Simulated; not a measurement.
# C2H5ClF2Si: a spread of methods and bases

Aim: run C2H5ClF2Si under a spread of inputs, and see what each costs and gives.

Computed with an electronic-structure code, Gaussian basis. Level: the settings change from run to run.

### Step 1. The molecule

An earlier PBE0-D4 in a triple-zeta def2 set relaxation fixed the geometry.

SMILES `FC[SiH](F)CCl`, 11 atoms, charge 0, spin multiplicity 1.

Atoms are counted from 1 here; the program's logs count them from 0.

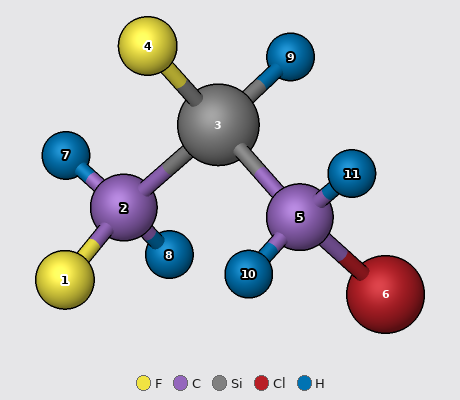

The structure; fluorine yellow, carbon purple, silicon grey, chlorine red, hydrogen blue; atoms are numbered from 1 in the order of the file.

### Step 2. wB97X/6-31++G**

Set apart from the defaults: multiplicity 3, atoms shaken by 0.03 Å, density fitting with cc-pVTZ-jkfit, high accuracy.

File in.yaml:

```yaml
crystal:
  periodic: [false, false, false]
  atoms:
    - {symbol: F, position_ang: [-1.202293, -1.292222, 1.303632]}
    - {symbol: C, position_ang: [-1.397384, -0.575122, 0.126856]}
    - {symbol: Si, position_ang: [-0.126397, 0.780323, -0.199193]}
    - {symbol: F, position_ang: [-0.400458, 1.937220, 0.933962]}
    - {symbol: C, position_ang: [1.532929, 0.029476, 0.101888]}
    - {symbol: Cl, position_ang: [1.758161, -1.040638, -1.216464]}
    - {symbol: H, position_ang: [-2.428082, -0.088774, 0.083090]}
    - {symbol: H, position_ang: [-1.433787, -1.304423, -0.688487]}
    - {symbol: H, position_ang: [-0.292603, 1.379911, -1.495109]}
    - {symbol: H, position_ang: [1.638838, -0.508531, 1.009863]}
    - {symbol: H, position_ang: [2.389611, 0.743722, 0.048410]}
basis:
  gaussian: {orbitals: "6-31++G**", fitting: {mean_field: cc-pVTZ-jkfit}}
magnetization: {spin_polarized: true, initial_magnetization: 2}
hamiltonian: {xc: {name: wB97X}}
accuracy: high
output: {forces: true}
```

Launch:

```console
$ dft run in.yaml --threads 4 --pin off --events-out ev --progress --plain --max-ram 10444MiB
```

Standard output (excerpt; [...] marks lines left out):

```text
Functional definition: wB97X
  name "wB97X"
  cite "Chai & Head-Gordon, J. Chem. Phys. 128, 084106 (2008) doi:10.1063/1.2834918"
  cite "Becke, J. Chem. Phys. 107, 8554 (1997) doi:10.1063/1.475007"
[...]
  # The coefficients of nought are those of the uniform gas.
[...]
      + exact_x_lr(omega)
[...]
      + integral(e_c_pw_opposite_spin*poly(b97_u_opposite, 1, cos1, cos2, cos3, cos4))
708 factors; integrals over basis functions are off by at most 2.1e-1 eV
708 factors; integrals over basis functions are off by at most 3.9e-4 eV
[...]
mean field -27981.63511335 eV, -1028.3061237822 hartree, gradient 1.0e-7 eV, S^2 2.005983; 6 other end points of the search recorded, 0 dependent functions left out
[...]
reference -27981.63511029 eV, -1028.3061236697 hartree; 34, 32 occupied and 118, 120 virtual orbitals, 708 factors
Total energy: -27981.63511029 eV, -1028.3061236697 hartree
Atom 0 at    -1.202293    -1.292222     1.303632 Å, force    -0.094767     0.253197     0.096474 eV/Å
Atom 1 at    -1.397384    -0.575122     0.126856 Å, force    -1.334978     0.422858    -0.777875 eV/Å
Atom 2 at    -0.126397     0.780323    -0.199193 Å, force    -0.641237     0.695197     2.299558 eV/Å
Atom 3 at    -0.400458     1.937220     0.933962 Å, force    -0.266301     0.171930    -0.274891 eV/Å
Atom 4 at     1.532929     0.029476     0.101888 Å, force     1.277061     4.768204     4.435964 eV/Å
Atom 5 at     1.758161    -1.040638    -1.216464 Å, force     1.592259    -5.612128    -6.481867 eV/Å
Atom 6 at    -2.428082    -0.088774     0.083090 Å, force     1.021045    -0.543917     0.579121 eV/Å
Atom 7 at    -1.433787    -1.304423    -0.688487 Å, force     0.254368    -0.142020    -0.138360 eV/Å
Atom 8 at    -0.292603     1.379911    -1.495109 Å, force     0.049035     0.292989    -0.766744 eV/Å
Atom 9 at     1.638838    -0.508531     1.009863 Å, force    -0.798185    -0.561857     1.212658 eV/Å
Atom 10 at     2.389611     0.743722     0.048410 Å, force    -1.058300     0.255547    -0.184038 eV/Å
Dipole moment:     0.074250    -0.011695    -0.394559 e Å
```

It took 44 s on 4 threads of Intel Xeon Platinum 8488C, shared host; peak memory 1.4 GiB.

Largest force 8.720 eV/Å, dipole 1.93 D, ⟨S²⟩ 2.006.

### Step 3. B97M-V/def2-TZVPD

File in.yaml:

```yaml
crystal:
  periodic: [false, false, false]
  atoms:
    - {symbol: F, position_ang: [-1.219183, -1.252318, 1.286307]}
    - {symbol: C, position_ang: [-1.443625, -0.580656, 0.087461]}
    - {symbol: Si, position_ang: [-0.145948, 0.761360, -0.143932]}
    - {symbol: F, position_ang: [-0.370702, 1.899476, 0.959531]}
    - {symbol: C, position_ang: [1.562989, 0.041212, 0.097335]}
    - {symbol: Cl, position_ang: [1.810109, -1.111467, -1.247059]}
    - {symbol: H, position_ang: [-2.454405, -0.159238, 0.113460]}
    - {symbol: H, position_ang: [-1.402854, -1.308694, -0.729397]}
    - {symbol: H, position_ang: [-0.276726, 1.376158, -1.485395]}
    - {symbol: H, position_ang: [1.651126, -0.511337, 1.032690]}
    - {symbol: H, position_ang: [2.354617, 0.788503, 0.049598]}
basis:
  gaussian: {orbitals: def2-TZVPD}
hamiltonian: {xc: {name: B97M-V}}
```

Same command.

Standard output (excerpt; [...] marks lines left out):

```text
Functional definition: B97M-V
  name "B97M-V"
  cite "Mardirossian & Head-Gordon, J. Chem. Phys. 142, 074111 (2015) doi:10.1063/1.4907719"
  cite "Becke, J. Chem. Phys. 107, 8554 (1997) doi:10.1063/1.475007"
  cite "Vydrov & Van Voorhis, J. Chem. Phys. 133, 244103 (2010) doi:10.1063/1.3521275"
  # Of w^i u^j: cxij and so on, Table III.
[...]
  gx(w, u) = cx00 + cx01*u + cx02*u^2 + (cx10 + cx11*u)*w
  gss(w, u) = css00 + css02*u^2 + css10*w + (css32*w^3 + css42*w^4)*u^2
  gos(w, u) = cos00 + cos01*u + cos03*u^3 + cos10*w + cos32*w^3*u^2
[...]
      + integral(e_c_pw_mod_opposite_spin*gos(b97_w_opposite, b97_u_opposite)) + vv10(b, c)
1552 factors; their error is unknown
[...]
mean field -27988.06999618 eV, -1028.5426013642 hartree, gradient 2.4e-5 eV, S^2 0.000000; 0 other end points of the search recorded, 0 dependent functions left out
reference -27988.07009938 eV, -1028.5426051569 hartree; 33, 33 occupied and 255, 255 virtual orbitals, 1552 factors
Total energy: -27988.07009938 eV, -1028.5426051569 hartree
```

Run time: 7.5 s. Hardware: 4 threads of Intel Xeon Platinum 8488C, shared host; peak memory 0.59 GiB.

### Step 4. B3LYP/def2-TZVPP

This run has charge +1, multiplicity 2, finite nuclei, D4 dispersion, high accuracy.

Edit in.yaml of step 3 so:

```diff
@@ -15,3 +15,7 @@
 basis:
-  gaussian: {orbitals: def2-TZVPD}
-hamiltonian: {xc: {name: B97M-V}}
+  gaussian: {orbitals: def2-TZVPP, nuclear_model: gaussian}
+total_charge: 1
+magnetization: {spin_polarized: true, initial_magnetization: 1}
+hamiltonian: {xc: {name: B3LYP}, dispersion: d4}
+accuracy: high
+output: {forces: true}
```

Same command.

Standard output (excerpt; [...] marks lines left out):

```text
Functional definition: B3LYP
  name "B3LYP"
  cite "Stephens, Devlin, Chabalowski & Frisch, J. Phys. Chem. 98, 11623 (1994) doi:10.1021/j100096a001"
  cite "Becke, Phys. Rev. A 38, 3098 (1988) doi:10.1103/PhysRevA.38.3098"
  cite "Lee, Yang & Parr, Phys. Rev. B 37, 785 (1988) doi:10.1103/PhysRevB.37.785"
  cite "Vosko, Wilk & Nusair, Can. J. Phys. 58, 1200 (1980) doi:10.1139/p80-159"
[...]
4813 factors; integrals over basis functions are off by at most 4.1e-8 eV
[...]
mean field -27985.95108312 eV, -1028.4647327457 hartree, gradient 1.9e-8 eV, S^2 0.753456; 5 other end points of the search recorded, 0 dependent functions left out
[...]
reference -27985.95112828 eV, -1028.4647344053 hartree; 33, 32 occupied and 245, 246 virtual orbitals, 4813 factors
Total energy: -27986.32204831 eV, -1028.4783654649 hartree
Atom 0 at    -1.219183    -1.252318     1.286307 Å, force    -0.083864     0.445177    -0.766432 eV/Å
Atom 1 at    -1.443625    -0.580656     0.087461 Å, force    -0.848360    -1.726902     1.230854 eV/Å
Atom 2 at    -0.145948     0.761360    -0.143932 Å, force    -0.950273     2.726452    -0.337582 eV/Å
Atom 3 at    -0.370702     1.899476     0.959531 Å, force     0.305856    -0.761448    -0.430894 eV/Å
Atom 4 at     1.562989     0.041212     0.097335 Å, force     1.543146    -1.865071    -0.064438 eV/Å
Atom 5 at     1.810109    -1.111467    -1.247059 Å, force     0.009703     0.571115     0.540568 eV/Å
Atom 6 at    -2.454405    -0.159238     0.113460 Å, force     0.180785     0.464366     0.102461 eV/Å
Atom 7 at    -1.402854    -1.308694    -0.729397 Å, force     0.468450     0.045625    -0.213347 eV/Å
Atom 8 at    -0.276726     1.376158    -1.485395 Å, force    -0.015538    -0.284080     0.141022 eV/Å
Atom 9 at     1.651126    -0.511337     1.032690 Å, force    -0.324589    -0.073280     0.054194 eV/Å
Atom 10 at     2.354617     0.788503     0.049598 Å, force    -0.285316     0.458046    -0.256406 eV/Å
Dipole moment:     0.211381    -0.134535    -0.447651 e Å
```

It took 50 s on 4 threads of Intel Xeon Platinum 8488C, shared host; peak memory 2.8 GiB.

Largest force 2.907 eV/Å, ⟨S²⟩ 0.753.

### Step 5. r2SCAN/ANO-RCC-VTZP

Set apart from the defaults: atoms shaken by 0.15 Å, density fitting with cc-pVTZ-jkfit, rVV10 dispersion, the search for lower states set to off.

File in.yaml:

```yaml
crystal:
  periodic: [false, false, false]
  atoms:
    - {symbol: F, position_ang: [-1.037321, -1.454265, 1.472533]}
    - {symbol: C, position_ang: [-1.506969, -0.702332, 0.365020]}
    - {symbol: Si, position_ang: [-0.239032, 0.767689, -0.171061]}
    - {symbol: F, position_ang: [-0.192219, 1.684708, 0.865779]}
    - {symbol: C, position_ang: [1.149923, 0.074543, 0.124328]}
    - {symbol: Cl, position_ang: [2.075746, -1.197397, -1.143201]}
    - {symbol: H, position_ang: [-2.505428, -0.063714, 0.085080]}
    - {symbol: H, position_ang: [-1.329931, -1.518374, -0.683072]}
    - {symbol: H, position_ang: [-0.323487, 1.642668, -1.676602]}
    - {symbol: H, position_ang: [1.345858, -0.480672, 1.107554]}
    - {symbol: H, position_ang: [2.310042, 0.985905, 0.183987]}
basis:
  gaussian: {orbitals: ANO-RCC-VTZP, fitting: {mean_field: cc-pVTZ-jkfit}}
hamiltonian: {xc: {name: r2SCAN}, dispersion: rvv10}
scf: {lower_state_search: off}
output: {forces: true}
```

Launched as before.

Standard output (excerpt; [...] marks lines left out):

```text
Functional definition: r2SCAN+rVV10
  name "r2SCAN+rVV10"
  cite "Furness, Kaplan, Ning, Perdew & Sun, J. Phys. Chem. Lett. 11, 8208 (2020) doi:10.1021/acs.jpclett.0c02405"
  cite "Furness, Kaplan, Ning, Perdew & Sun, J. Phys. Chem. Lett. 11, 9248 (2020) doi:10.1021/acs.jpclett.0c03077"
  cite "Vydrov & Van Voorhis, J. Chem. Phys. 133, 244103 (2010) doi:10.1063/1.3521275"
  cite "Sabatini, Gorni & de Gironcoli, Phys. Rev. B 87, 041108(R) (2013) doi:10.1103/PhysRevB.87.041108"
  cite "Ning et al., Phys. Rev. B 106, 075422 (2022) doi:10.1103/PhysRevB.106.075422"
  parent "r2scan"
[...]
708 factors; integrals over basis functions are off by at most 4.5e-1 eV
[...]
mean field -28041.84102606 eV, -1030.5186502652 hartree, gradient 7.4e-6 eV, S^2 0.000000; 0 other end points of the search recorded, 0 dependent functions left out
[...]
Atom 2 at    -0.239032     0.767689    -0.171061 Å, force    -8.611651    -5.330468   -12.698674 eV/Å
Atom 3 at    -0.192219     1.684708     0.865779 Å, force    -0.597093    10.411604    10.770200 eV/Å
Atom 4 at     1.149923     0.074543     0.124328 Å, force    15.807078    -4.556914     1.547283 eV/Å
Atom 5 at     2.075746    -1.197397    -1.143201 Å, force    -1.494905     1.242761     1.168457 eV/Å
Atom 6 at    -2.505428    -0.063714     0.085080 Å, force     1.093552    -2.561562     2.294914 eV/Å
Atom 7 at    -1.329931    -1.518374    -0.683072 Å, force    -0.867208     2.320070     3.106964 eV/Å
Atom 8 at    -0.323487     1.642668    -1.676602 Å, force    -0.288090    -1.664036     2.204738 eV/Å
Atom 9 at     1.345858    -0.480672     1.107554 Å, force    -0.711087     0.833079    -1.425849 eV/Å
Atom 10 at     2.310042     0.985905     0.183987 Å, force    -3.738791    -2.344893    -0.140462 eV/Å
Dipole moment:    -0.261432     0.381964     0.045974 e Å
Checks for a lower state left out: stability, starts, cluster_reference, orbital_swaps, neighbouring_geometries, increment
```

Run time: 5 s. Hardware: 4 threads of Intel Xeon Platinum 8488C, shared host.

Largest force 16.523 eV/Å, dipole 2.23 D.

### Step 6. wB97/6-31G

Set apart from the defaults: multiplicity 3.

File in.yaml:

```yaml
crystal:
  periodic: [false, false, false]
  atoms:
    - {symbol: F, position_ang: [-1.219183, -1.252318, 1.286307]}
    - {symbol: C, position_ang: [-1.443625, -0.580656, 0.087461]}
    - {symbol: Si, position_ang: [-0.145948, 0.761360, -0.143932]}
    - {symbol: F, position_ang: [-0.370702, 1.899476, 0.959531]}
    - {symbol: C, position_ang: [1.562989, 0.041212, 0.097335]}
    - {symbol: Cl, position_ang: [1.810109, -1.111467, -1.247059]}
    - {symbol: H, position_ang: [-2.454405, -0.159238, 0.113460]}
    - {symbol: H, position_ang: [-1.402854, -1.308694, -0.729397]}
    - {symbol: H, position_ang: [-0.276726, 1.376158, -1.485395]}
    - {symbol: H, position_ang: [1.651126, -0.511337, 1.032690]}
    - {symbol: H, position_ang: [2.354617, 0.788503, 0.049598]}
basis:
  gaussian: {orbitals: 6-31G}
magnetization: {spin_polarized: true, initial_magnetization: 2}
hamiltonian: {xc: {name: wB97}}
output: {forces: true}
```

Launched as before.

Standard output (excerpt; [...] marks lines left out):

```text
Functional definition: wB97
  name "wB97"
  cite "Chai & Head-Gordon, J. Chem. Phys. 128, 084106 (2008) doi:10.1063/1.2834918"
  cite "Becke, J. Chem. Phys. 107, 8554 (1997) doi:10.1063/1.475007"
[...]
  # The coefficients of nought are those of the uniform gas.
[...]
      + integral(e_c_pw_opposite_spin*poly(b97_u_opposite, 1, cos1, cos2, cos3, cos4))
846 factors; integrals over basis functions are off by at most 1.9e-4 eV
392 factors; integrals over basis functions are off by at most 1.1e-5 eV
[...]
mean field -27977.94199312 eV, -1028.1704041169 hartree, gradient 1.1e-6 eV, S^2 2.005747; 2 other end points of the search recorded, 0 dependent functions left out
[...]
reference -27977.94198530 eV, -1028.1704038297 hartree; 34, 32 occupied and 38, 40 virtual orbitals, 846 factors
Total energy: -27977.94198530 eV, -1028.1704038297 hartree
[...]
Atom 1 at    -1.443625    -0.580656     0.087461 Å, force    -0.606245     0.397973    -1.288172 eV/Å
Atom 2 at    -0.145948     0.761360    -0.143932 Å, force     0.732819    -1.585232    -1.485042 eV/Å
Atom 3 at    -0.370702     1.899476     0.959531 Å, force    -0.947270     2.912285     2.469254 eV/Å
Atom 4 at     1.562989     0.041212     0.097335 Å, force    -0.376649     5.179136     6.701751 eV/Å
Atom 5 at     1.810109    -1.111467    -1.247059 Å, force     1.790241    -6.679727    -7.546997 eV/Å
Atom 6 at    -2.454405    -0.159238     0.113460 Å, force    -0.037720     0.075609    -0.060385 eV/Å
Atom 7 at    -1.402854    -1.308694    -0.729397 Å, force     0.015394    -0.051267    -0.146046 eV/Å
Atom 8 at    -0.276726     1.376158    -1.485395 Å, force    -0.009640     0.173520    -0.292730 eV/Å
Atom 9 at     1.651126    -0.511337     1.032690 Å, force    -0.633672    -0.017280     0.260707 eV/Å
Atom 10 at     2.354617     0.788503     0.049598 Å, force    -0.290291     0.513090    -0.192308 eV/Å
Dipole moment:    -0.015863    -0.082170    -0.490107 e Å
```

Run time: 7.5 s. Hardware: 4 threads of Intel Xeon Platinum 8488C, shared host.

Largest force 10.236 eV/Å, dipole 2.39 D, ⟨S²⟩ 2.006.

[end of part 1 of 2]
